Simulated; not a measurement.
# Bands by layer and vacuum level of trilayer T-PtS2, part 2 of 3

How far below the vacuum do the levels of trilayer T-PtS2 lie, and where along the normal do they sit?

DFT, PBE, plane-wave PAW, default files, scalar-relativistic (the session's first sound run).

So far, gap on the k-mesh (eV): step 2 (the crystal that the slab is cut from) 0.840.

### Step 3. Relaxation

System of this step: PtS2. The cell holds 9 atoms: 6 S and 3 Pt. Cell: a = 3.543 Å, b = 3.543 Å, c = 27.365 Å, α = 90.0°, β = 90.0°, γ = 120.0°. It derives from PtS2. How the cell was made: sheets cut from a layered crystal; 3 sheets. Regions: L1, 1 atom (1 S); L2, 1 atom (1 Pt); L3, 1 atom (1 S); mid, 3 atoms (2 S and 1 Pt); rest, 3 atoms (2 S and 1 Pt). Vacuum lies along c.

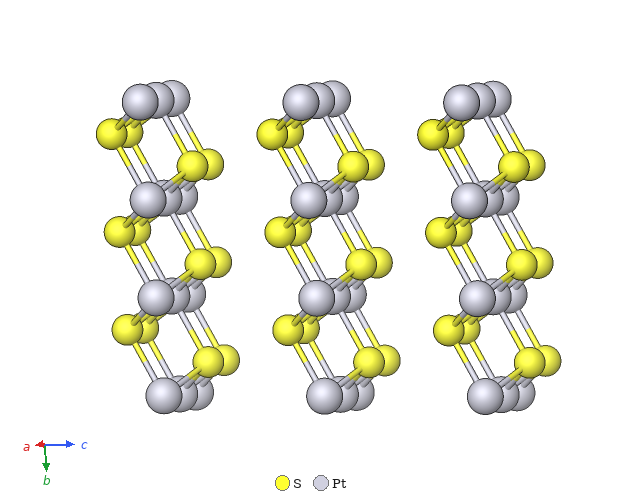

The cell of this step (sulfur yellow, platinum light grey). 2×3×1 cells are drawn. Some periodic images of atoms are drawn too.

Levels and vacuum steps follow bond lengths, so the atoms are relaxed first. A dispersion term is on, which sets the spacing of the sheets.

Input file input.yaml:

```yaml
crystal:
  lattice:
    - [3.5432, 0.0, 0.0]
    - [-1.7716, 3.068501211, 0.0]
    - [0.0, 0.0, 27.3652152]
  atoms:
    - { symbol: S, position: [0.333333333, 0.666666667, 0.725929435] }
    - { symbol: Pt, position: [0.0, 0.0, 0.684131569] }
    - { symbol: S, position: [0.666666667, 0.333333333, 0.642333703] }
    - { symbol: S, position: [0.333333333, 0.666666667, 0.541797866] }
    - { symbol: Pt, position: [0.0, 0.0, 0.5] }
    - { symbol: S, position: [0.666666667, 0.333333333, 0.458202134] }
    - { symbol: S, position: [0.333333333, 0.666666667, 0.357666297] }
    - { symbol: Pt, position: [0.0, 0.0, 0.315868431] }
    - { symbol: S, position: [0.666666667, 0.333333333, 0.274070565] }
kpoints:
  mp_grid: { grid: [6, 6, 1] }
scf:
  occupations: { method: fermi_dirac, width: 0.02 }
  n_extra_bands: 9
hamiltonian:
  xc: pbe
  pseudopotentials: { kind: paw }
  dispersion: d3bj
output:
  forces: true
  write_potential: true
  volumetric_format: []
relax:
  f_tol: 0.03
  max_steps: 45
  cell: { fix: [c, alpha, beta] }
```

Launch:

```bash
> dft run input.yaml --threads 4 --pin off --max-ram 12288MiB --backend cpu --events-out ev --progress --plain --runs-dir out
```

Numbers of over 12 decimals in the logs are rounded to 6 here.

Output:

```text
[...]
Crystal: 9 atoms, lattice volume = 297.523 Å³
Basis set: ecut = 420 eV, 5785 PW (Γ), exchange–correlation on 48×48×384 points (8 copies of the dense FFT grid, shifted against one another)
Bands: 54, of which v1, the nominal top of the filled ones, is band 45 counted from 1 (44 counted from 0)
Symmetry: 12 space group operations
[...]
k-points: 7 of 36
[...]
SCF iter   1: F=—  HF=-42987.574059 eV  |F-HF|=—  |Δ(HF+E_count)|=         —  Δρ=2.48e-3  dr2=2.00e-2  ethr=1.77e-3  ⟨swp⟩=10.9  Hψ=1849  notcnv=0
[...]
SCF iter   8: F=-42987.572842 eV  HF=-42987.572842 eV  |F-HF|=2.27e-8  |Δ(HF+E_count)|=   3.36e-8  Δρ=3.99e-6  dr2=6.31e-8  ethr=1.11e-10  ⟨swp⟩=9.1  Hψ=3183  notcnv=0
SCF 1 converged in 8 iterations: F = -42987.572842 eV  dr2 = 6.31e-8
[...]
relax step   1: F+E_penalty+E_count = -42987.57284189 eV  Δ(F+E_penalty+E_count) = +0.000e0 eV  max|allowed force component| = 1.359e0 eV/Å  Δτ_max = 0.0000 Å  P = +4.447 GPa  Ω = 297.523 Å³  fix = [c, alpha, beta]  reactions: c +4.102 GPa  (8 SCF iters, dr2 threshold 1.00e-7 eV, accepted)
Crystal: 9 atoms, lattice volume = 296.223 Å³
Basis set: ecut = 420 eV, 5749 PW (Γ), exchange–correlation on 48×48×384 points (8 copies of the dense FFT grid, shifted against one another)
[...]
iter 1 solved again at ethr=2.26e-4 eV; its pass at ethr=3.10e-3 eV (dr2=2.03e-1 eV) is discarded
[...]
SCF iter   8: F=-42987.930840 eV  HF=-42987.930841 eV  |F-HF|=2.11e-7  |Δ(HF+E_count)|=   1.00e-6  Δρ=1.05e-5  dr2=5.24e-7  ethr=1.00e-9  ⟨swp⟩=9.7  Hψ=3268  notcnv=0
SCF 2 converged in 8 iterations: F = -42987.930840 eV  dr2 = 5.24e-7
[...]
relax step   2: F+E_penalty+E_count = -42987.93084040 eV  Δ(F+E_penalty+E_count) = -3.580e-1 eV  max|allowed force component| = 2.572e-1 eV/Å  Δτ_max = 0.1936 Å  P = -0.299 GPa  Ω = 296.223 Å³  energy of the carried Pulay correction = +1.490e-4 eV  fix = [c, alpha, beta]  reactions: c -1.195 GPa  (8 SCF iters, dr2 threshold 9.00e-7 eV, accepted)
Crystal: 9 atoms, lattice volume = 301.061 Å³
Basis set: ecut = 420 eV, 5797 PW (Γ), exchange–correlation on 48×48×384 points (8 copies of the dense FFT grid, shifted against one another)
[...]
SCF iter   8: F=-42987.966603 eV  HF=-42987.966604 eV  |F-HF|=2.96e-7  |Δ(HF+E_count)|=   1.87e-6  Δρ=1.23e-5  dr2=6.81e-7  ethr=1.00e-9  ⟨swp⟩=10.0  Hψ=3450  notcnv=0
SCF 3 converged in 8 iterations: F = -42987.966603 eV  dr2 = 6.81e-7
relax step   3: F+E_penalty+E_count = -42987.96660326 eV  Δ(F+E_penalty+E_count) = -3.576e-2 eV  max|allowed force component| = 5.916e-2 eV/Å  Δτ_max = 0.1513 Å  P = -0.214 GPa  Ω = 301.061 Å³  energy of the carried Pulay correction = -4.023e-4 eV  fix = [c, alpha, beta]  reactions: c -0.318 GPa  (8 SCF iters, dr2 threshold 9.00e-7 eV, accepted)
[...]
relax step   4: F+E_penalty+E_count = -42987.97103563 eV  Δ(F+E_penalty+E_count) = -4.432e-3 eV  max|allowed force component| = 3.519e-2 eV/Å  Δτ_max = 0.1377 Å  P = +0.097 GPa  Ω = 301.522 Å³  energy of the carried Pulay correction = -4.544e-4 eV  fix = [c, alpha, beta]  reactions: c +0.115 GPa  (9 SCF iters, dr2 threshold 2.19e-7 eV, accepted)
[...]
relax step   5: F+E_penalty+E_count = -42987.97166589 eV  Δ(F+E_penalty+E_count) = -6.303e-4 eV  max|allowed force component| = 1.008e-2 eV/Å  Δτ_max = 0.0385 Å  P = -0.008 GPa  Ω = 301.477 Å³  energy of the carried Pulay correction = -4.493e-4 eV  fix = [c, alpha, beta]  reactions: c -0.017 GPa  (8 SCF iters, dr2 threshold 7.74e-8 eV, accepted)
[...]
SCF iter   1: F=—  HF=-42987.971635 eV  |F-HF|=—  |Δ(HF+E_count)|=         —  Δρ=2.94e-5  dr2=2.23e-7  ethr=6.47e-7  ⟨swp⟩=4.1  Hψ=3013  notcnv=0
eigensolver tolerance schedule: the retry pair's looser diagonalisation over-reported the residual by 2611.84 of it (diagonalisation noise at 1.20 of the residual, at the tolerance the schedule requests for it); recorded, not acted on — ethr = c·dr2/N_el stays at c = 1.0e-1
[...]
SCF iter   2: F=—  HF=-42987.971992 eV  |F-HF|=—  |Δ(HF+E_count)|=   3.57e-4  Δρ=1.43e-5  dr2=5.06e-8  ethr=2.48e-10  ⟨swp⟩=3.1  Hψ=988  notcnv=0
[...]
SCF iter   6: F=-42987.972072 eV  HF=-42987.972072 eV  |F-HF|=1.46e-10  |Δ(HF+E_count)|=   6.50e-8  Δρ=1.11e-7  dr2=5.97e-11  ethr=1.00e-12  ⟨swp⟩=9.7  Hψ=2137  notcnv=0
SCF 6 converged in 6 iterations: F = -42987.972072 eV  dr2 = 5.97e-11
relax step   6: F+E_penalty+E_count = -42987.97207221 eV  Δ(F+E_penalty+E_count) = -4.063e-4 eV  max|allowed force component| = 1.009e-2 eV/Å  Δτ_max = 0.0000 Å  P = -0.010 GPa  Ω = 301.477 Å³  fix = [c, alpha, beta]  reactions: c -0.020 GPa  stress off target by 4.99e-3 GPa on what of the cell is left free  SCF on the basis re-selected at this cell (its energy is not comparable with the rows above)  (6 SCF iters)
basis re-selected at this cell: Δ(F+E_penalty+E_count) = -4.063e-4 eV, ΔP = -0.002 GPa vs the last step (what re-selecting the basis moved, of the pressure what is left beyond the Pulay correction that the steps carried, after the strain that the cell walked since its last selection, with what the two solves' SCF thresholds leave and, on support functions, any second-order correction that the steps lacked; it is no m [...]
SCF converged after 6 iterations
Free energy (F): -42987.972072 eV
[...]
Internal energy: -42987.972072 eV  (E = F + TS)
E sigma→0 (E₀):  -42987.972072 eV
Fermi energy:    3.912628 eV
[...]
--- Forces (eV/Å), atoms counted from 1 ---
  atom   1  S     -0.00000000    -0.00000000     0.00506491
  atom   2  Pt     0.00000000     0.00000000    -0.01008856
  atom   3  S      0.00000000     0.00000000     0.00185235
  atom   4  S     -0.00000000    -0.00000000     0.00217908
  atom   5  Pt     0.00000000     0.00000000     0.00000000
  atom   6  S      0.00000000     0.00000000    -0.00217908
  atom   7  S      0.00000000    -0.00000000    -0.00185235
  atom   8  Pt     0.00000000    -0.00000000     0.01008856
  atom   9  S      0.00000000     0.00000000    -0.00506491
  max |Σ_I F_I| component: 4.63e-18 eV/Å
--- Stress (GPa, compression-positive) ---
       -0.004989      -0.000000      -0.000000
       -0.000000      -0.004989      -0.000000
       -0.000000      -0.000000      -0.019616
  P = ⅓ Tr σ = -0.0099 GPa (-0.099 kbar)
--- Band table (eV; the first three rows and the last of 7) ---
  k-point 0: bands = [... 41 lower, 2.3726, 2.3726, 2.8105, 3.5430, 5.3841, 5.3841, 5.7762, 5.7762, ... 5 higher]
  k-point 1: bands = [... 41 lower, 2.4585, 2.4674, 3.0834, 3.5001, 4.7411, 4.8612, 4.9951, 5.0610, ... 5 higher]
  k-point 2: bands = [... 41 lower, 1.7136, 1.8540, 2.2147, 2.8113, 4.3250, 4.8890, 4.9198, 5.4177, ... 5 higher]
  k-point 6: bands = [... 41 lower, 1.7979, 1.7979, 2.0421, 2.0421, 4.3178, 4.3178, 4.9233, 4.9233, ... 5 higher]
--- Relaxed structure (5 steps of the walk, 5 accepted, 1 SCFs on fresh bases) ---
  F+E_penalty+E_count = -42987.97207221 eV   max|allowed force component| = 1.009e-2 eV/Å   (the final SCF, on the basis selected at the relaxed cell)
  cell:  # Å, volume = 301.4772 Å³
    - [3.566667, 0.0, 0]
    - [-1.783333, 3.088824, 0]
    - [0, 0, 27.3652152]
  atoms:
    - { symbol: S, position: [0.333333, 0.666667, 0.718105] }
    - { symbol: Pt, position: [0, 0, 0.672846] }
    - { symbol: S, position: [0.666667, 0.333333, 0.628744] }
    - { symbol: S, position: [0.333333, 0.666667, 0.544408] }
    - { symbol: Pt, position: [0, 0, 0.500000] }
    - { symbol: S, position: [0.666667, 0.333333, 0.455592] }
    - { symbol: S, position: [0.333333, 0.666667, 0.371256] }
    - { symbol: Pt, position: [0, 0, 0.327154] }
    - { symbol: S, position: [0.666667, 0.333333, 0.281895] }
```

Elapsed: 13 s, on 4 threads of Arm Neoverse V1, shared host; peak memory 0.77 GiB.

The steps of the relaxation:

| step | energy less that of the first step (eV) | largest force component (eV/Å) | pressure (GPa) | volume (Å³) |
| --- | --- | --- | --- | --- |
| 1 | 0.0000 | 1.3595 | 4.45 | 297.52 |
| 2 | -0.3580 | 0.2572 | -0.30 | 296.22 |
| 3 | -0.3938 | 0.0592 | -0.21 | 301.06 |
| 4 | -0.3982 | 0.0352 | 0.10 | 301.52 |
| 5 | -0.3988 | 0.0101 | -0.01 | 301.48 |
| 6* | -0.3992 | 0.0101 | -0.01 | 301.48 |

Relaxation steps marked * repeat the geometry before them on a plane-wave basis chosen anew for their cell, so energy and pressure can jump there.

Forces are held to the 12 operations that the run works with; a distortion that breaks them can't arise in this run.

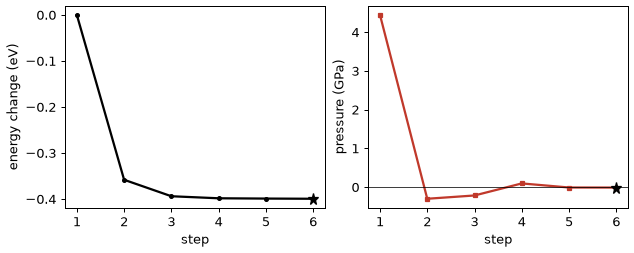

Energy and pressure along the relaxation. Stars mark steps on a basis chosen anew.

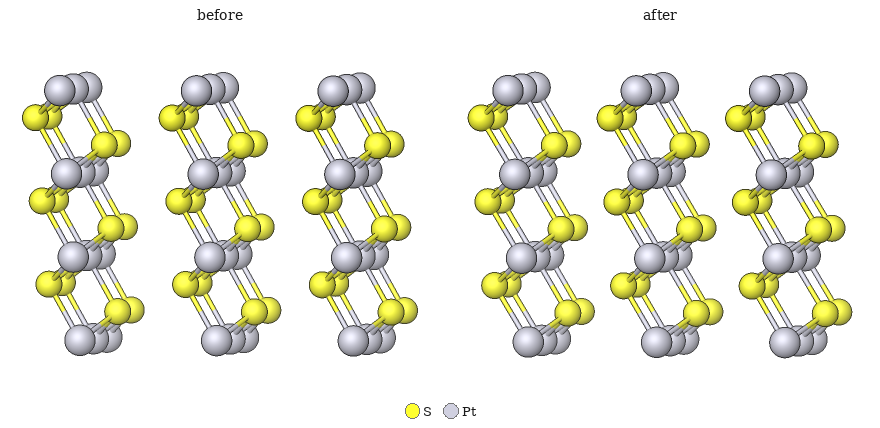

The structure before and after the relaxation, drawn at the same scale.

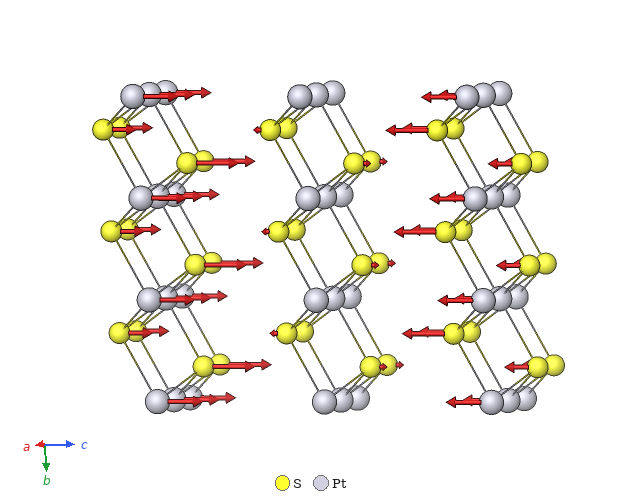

Displacements in the relaxation, exaggerated, measured against the changing cell; the longest in the cell stands for 0.37 Å. 2×3×1 cells are drawn. Some periodic images of atoms are drawn too.

| cell as run | before | after | change |
| --- | --- | --- | --- |
| a (Å) | 3.543 | 3.567 | +0.7 % |
| b (Å) | 3.543 | 3.567 | +0.7 % |

The atoms that moved most (Å, along periodic axes as changes of fractional coordinates times the final cell, across vacuum about the mean position):

| atom | dx | dy | dz | length |
| --- | --- | --- | --- | --- |
| S7 | 0.000 | 0.000 | 0.372 | 0.372 |
| S3 | 0.000 | 0.000 | -0.372 | 0.372 |
| Pt8 | 0.000 | 0.000 | 0.309 | 0.309 |
| Pt2 | 0.000 | 0.000 | -0.309 | 0.309 |
| S9 | 0.000 | 0.000 | 0.214 | 0.214 |
| S1 | 0.000 | 0.000 | -0.214 | 0.214 |
| S4 | 0.000 | 0.000 | 0.071 | 0.071 |
| S6 | 0.000 | 0.000 | -0.071 | 0.071 |

A gap read on the k-mesh alone can miss the band edges.

Numbers from this step:

```
free energy                                                         : -42987.9721 eV
Fermi energy                                                        : 3.913 eV
pressure                                                            : -0.009865 GPa
gap on the k-mesh                                                   : 0.7748 eV
ionisation potential, upper face                                    : 5.467 eV
upper vacuum level less the lowest empty level (Kohn–Sham affinity) : 4.692 eV
ionisation potential, lower face                                    : 5.467 eV
```

The relaxation ends with a largest force component of 0.010 eV/Å.

### Step 4. Bands by layer

The main run: bands along the zone's path, each state's share in the top and middle regions, the DOS and the planar potential.

Input file input.yaml:

```yaml
crystal:
  lattice:
    - [3.566666511, 0.0, 0.0]
    - [-1.7833332555, 3.0888238053, 0.0]
    - [0.0, 0.0, 27.3652152]
  atoms:
    - { symbol: S, position: [0.3333333333, 0.6666666667, 0.718105142] }
    - { symbol: Pt, position: [0.0, 0.0, 0.6728457604] }
    - { symbol: S, position: [0.6666666667, 0.3333333333, 0.628744439] }
    - { symbol: S, position: [0.3333333333, 0.6666666667, 0.544407501] }
    - { symbol: Pt, position: [0.0, 0.0, 0.5] }
    - { symbol: S, position: [0.6666666667, 0.3333333333, 0.455592499] }
    - { symbol: S, position: [0.3333333333, 0.6666666667, 0.371255561] }
    - { symbol: Pt, position: [0.0, 0.0, 0.3271542396] }
    - { symbol: S, position: [0.6666666667, 0.3333333333, 0.281894858] }
kpoints:
  mp_grid: { grid: [12, 12, 1] }
scf:
  occupations: { method: fermi_dirac, width: 0.02 }
  n_extra_bands: 10
hamiltonian:
  xc: pbe
  pseudopotentials: { kind: paw }
output:
  forces: true
  write_potential: true
  volumetric_format: []
  efg: { contact_densities: true }
  dos:
    projected: true
    de: 0.05
    e_range: [-30, 12]
    method: { smearing: { sigma: 0.12, scheme: gaussian } }
  eigenstates:
    kpoints:
      - [0.33333333, 0.33333333, 0.0]
      - [0.31666667, 0.31666667, 0.0]
      - [0.3, 0.3, 0.0]
      - [0.28333333, 0.28333333, 0.0]
      - [0.26666667, 0.26666667, 0.0]
      - [0.25, 0.25, 0.0]
      # [... 40 more points ...]
      - [0.36666667, 0.26666667, 0.0]
      - [0.35, 0.3, 0.0]
    e_range: [-8.0, 6.0]
    unfold:
      supercell_matrix: [[1, 0, 0], [0, 1, 0], [0, 0, 1]]
      layers:
        axis: 3
        edges: [0.135724, 0.413424, 0.413524, 0.586476, 0.586576, 0.864275]
```

Output:

```text
[...]
Crystal: 9 atoms, lattice volume = 301.477 Å³
Basis set: ecut = 420 eV, 5821 PW (Γ), exchange–correlation on 48×48×384 points (8 copies of the dense FFT grid, shifted against one another)
Bands: 55, of which v1, the nominal top of the filled ones, is band 45 counted from 1 (44 counted from 0)
Symmetry: 12 space group operations
[...]
k-points: 19 of 144
[...]
SCF iter   1: F=—  HF=-42984.496955 eV  |F-HF|=—  |Δ(HF+E_count)|=         —  Δρ=2.48e-3  dr2=1.74e-2  ethr=1.77e-3  ⟨swp⟩=10.2  Hψ=5127  notcnv=0  defer=1
[...]
SCF iter   9: F=-42984.499056 eV  HF=-42984.499056 eV  |F-HF|=1.24e-9  |Δ(HF+E_count)|=   3.56e-8  Δρ=1.82e-6  dr2=1.28e-8  ethr=1.11e-10  ⟨swp⟩=16.8  Hψ=8724  notcnv=0
SCF 1 converged in 9 iterations: F = -42984.499056 eV  dr2 = 1.28e-8
[...]
NSCF: frozen V_eff on 48 k-points
SCF converged after 9 iterations
Free energy (F): -42984.499056 eV
[...]
Internal energy: -42984.499056 eV  (E = F + TS)
E sigma→0 (E₀):  -42984.499056 eV
Fermi energy:    3.907019 eV
[...]
--- Forces (eV/Å), atoms counted from 1 ---
  atom   1  S      0.00000000    -0.00000000     0.09898776
  atom   2  Pt     0.00000000     0.00000000     0.12201996
  atom   3  S      0.00000000     0.00000000     0.06707198
  atom   4  S      0.00000000    -0.00000000    -0.01047097
  atom   5  Pt    -0.00000000     0.00000000     0.00000000
  atom   6  S      0.00000000     0.00000000     0.01047097
  atom   7  S     -0.00000000    -0.00000000    -0.06707198
  atom   8  Pt    -0.00000000    -0.00000000    -0.12201996
  atom   9  S      0.00000000     0.00000000    -0.09898776
  max |Σ_I F_I| component: 2.14e-17 eV/Å
[...]
atom   1  S  V_zz =    -6.117456   η = 0.0000   by run symmetry: allowed
            electrostatic potential = -1628.833996 V   contact ρ = 19771.926213 e/Å³
  atom   2  Pt V_zz =    +8.199704   η = 0.0000   by run symmetry: allowed
            electrostatic potential = -16104.081498 V   contact ρ = 12084566.703342 e/Å³
  atom   3  S  V_zz =    -4.929000   η = 0.0000   by run symmetry: allowed
            electrostatic potential = -1628.612130 V   contact ρ = 19772.840028 e/Å³
  atom   4  S  V_zz =    -4.701008   η = 0.0000   by run symmetry: allowed
            electrostatic potential = -1628.628494 V   contact ρ = 19772.890129 e/Å³
  atom   5  Pt V_zz =    +8.681037   η = 0.0000   by run symmetry: allowed
            electrostatic potential = -16104.048356 V   contact ρ = 12084570.042393 e/Å³
  atom   6  S  V_zz =    -4.701008   η = 0.0000   by run symmetry: allowed
            electrostatic potential = -1628.628494 V   contact ρ = 19772.890129 e/Å³
  atom   7  S  V_zz =    -4.929000   η = 0.0000   by run symmetry: allowed
            electrostatic potential = -1628.612130 V   contact ρ = 19772.840028 e/Å³
  atom   8  Pt V_zz =    +8.199704   η = 0.0000   by run symmetry: allowed
            electrostatic potential = -16104.081498 V   contact ρ = 12084566.703342 e/Å³
  atom   9  S  V_zz =    -6.117456   η = 0.0000   by run symmetry: allowed
            electrostatic potential = -1628.833996 V   contact ρ = 19771.926213 e/Å³
--- Band table (eV; the first three rows and the last of 19) ---
  k-point 0: bands = [... 41 lower, 2.3723, 2.3723, 2.8096, 3.5438, 5.3823, 5.3823, 5.7758, 5.7758, ... 6 higher]
  k-point 1: bands = [... 41 lower, 2.4177, 2.4413, 3.2372, 3.5897, 5.0766, 5.2410, 5.3700, 5.6666, ... 6 higher]
  k-point 2: bands = [... 41 lower, 2.4580, 2.4681, 3.0827, 3.4994, 4.7405, 4.8603, 4.9933, 5.0601, ... 6 higher]
  k-point 18: bands = [... 41 lower, 1.7973, 1.7973, 2.0415, 2.0415, 4.3166, 4.3166, 4.9232, 4.9232, ... 6 higher]
```

Elapsed: 17 s, on 4 threads; peak memory 0.96 GiB; 66 s of CPU time.

Numbers from this step:

| Property | Result |
| --- | --- |
| free energy | -42984.4991 eV |
| Fermi energy | 3.907 eV |
| gap on the k-mesh | 0.6388 eV |
| share of occupied states in no projected shell | 0.0103 of the occupied states in the window |
| ionisation potential, upper face | 5.421 eV |
| upper vacuum level less the lowest empty level (Kohn–Sham affinity) | 4.838 eV |
| ionisation potential, lower face | 5.421 eV |
| gap on the path | 0.583 eV |

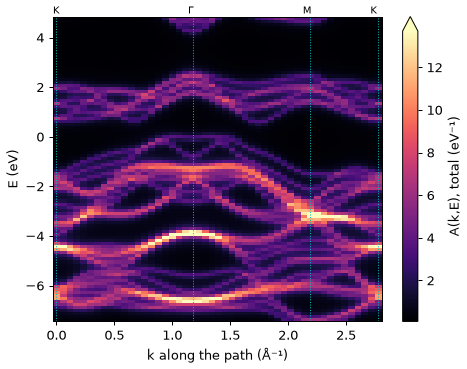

A(k,E), total over k along the path and E. Zero: valence-band maximum.

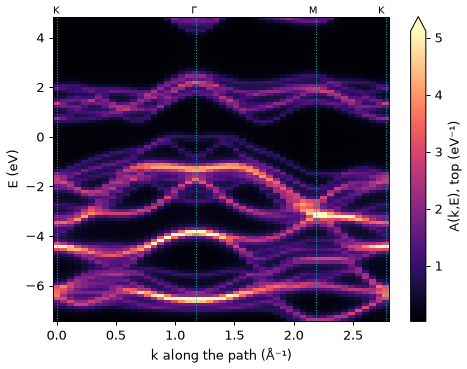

A(k,E), top over k along the path and E. Zero: valence-band maximum.

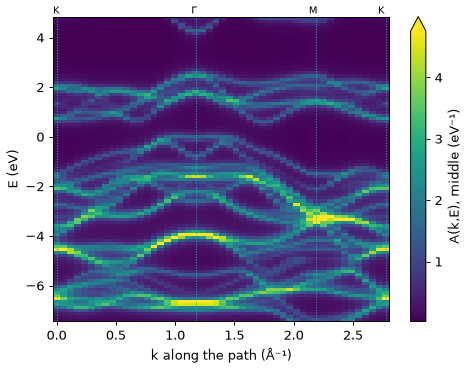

A(k,E), middle over k along the path and E. Zero: valence-band maximum.

Peaks of A(k,E) at the labelled points: for each region the eleven nearest the zero at most, each over 6 % of that point's highest, and the highest may be left out; weight and spread sum the levels within three half widths or 0.3 eV, so near peaks share levels. Peaks of the spectral function, the first 40 of 98 rows:

| point | weight on | E (eV) | A (1/eV) | weight near the peak | rms spread of levels (eV) |
| --- | --- | --- | --- | --- | --- |
| K | total | -4.42 | 13.93 | 6 | 0.081 |
| K | total | -3.92 | 4.644 | 1 | 0 |
| K | total | -3.48 | 8.193 | 3 | 0.072 |
| K | total | -3.18 | 4.497 | 3 | 0.135 |
| K | total | -2.72 | 3.859 | 1 | 0 |
| K | total | -2.06 | 7.583 | 4 | 0.135 |
| K | total | -1.78 | 8.164 | 6 | 0.21 |
| K | total | -1.56 | 7.623 | 4 | 0.122 |
| K | total | 0.74 | 6.569 | 2 | 0 |
| K | total | 1.34 | 6.707 | 2 | 0 |
| K | total | 2 | 6.566 | 2 | 0 |
| K | top | -4.42 | 5.222 | 2.006 | 0.069 |
| K | top | -3.92 | 1.251 | 0.244 | 0 |
| K | top | -3.46 | 3.518 | 1.486 | 0.138 |
| K | top | -3.18 | 1.79 | 1.395 | 0.13 |
| K | top | -2.72 | 1.107 | 0.274 | 0 |
| K | top | -2.04 | 1.811 | 1.315 | 0.125 |
| K | top | -1.78 | 3.389 | 1.999 | 0.186 |
| K | top | -1.56 | 2.684 | 1.589 | 0.121 |
| K | top | 0.74 | 2.037 | 0.613 | 0 |
| K | top | 1.34 | 2.891 | 0.878 | 0 |
| K | top | 2 | 1.724 | 0.516 | 0 |
| K | middle | -4.56 | 4.592 | 1.987 | 0.089 |
| K | middle | -3.92 | 2.141 | 0.513 | 0 |
| K | middle | -3.62 | 2.963 | 1.354 | 0.147 |
| K | middle | -3.18 | 0.917 | 0.211 | 0.09 |
| K | middle | -2.72 | 1.645 | 0.452 | 0 |
| K | middle | -2.06 | 3.974 | 1.368 | 0.093 |
| K | middle | -1.54 | 2.266 | 0.821 | 0.103 |
| K | middle | 0.72 | 2.495 | 0.773 | 0 |
| K | middle | 1.34 | 0.923 | 0.245 | 0 |
| K | middle | 2 | 3.118 | 0.968 | 0 |
| Γ | total | -3.86 | 16.97 | 6 | 0.038 |
| Γ | total | -2.6 | 3.78 | 1 | 0 |
| Γ | total | -2.24 | 4.054 | 1 | 0 |
| Γ | total | -1.74 | 8.928 | 4 | 0.086 |
| Γ | total | -1.58 | 9.518 | 6 | 0.171 |
| Γ | total | -1.32 | 10.52 | 6 | 0.153 |
| Γ | total | -0.78 | 4 | 1 | 0 |
| Γ | total | -0.04 | 3.447 | 1 | 0 |

[end of part 2 of 3]

[Logs are printed without paths, hosts, clocks, repeated set-up lines and the standing remarks that a program may print on its own settings, such as how far it seeks lower states.]

[Hosts, paths, dates, database ids (printed as entryN), source tags and the programs' standing remarks are cut or masked in the printed files.]

[Maps of the electrostatic potential energy from the program leave out the sawtooth potential of an applied field or a dipole correction, so their vacuum need not be flat; work functions include it.]
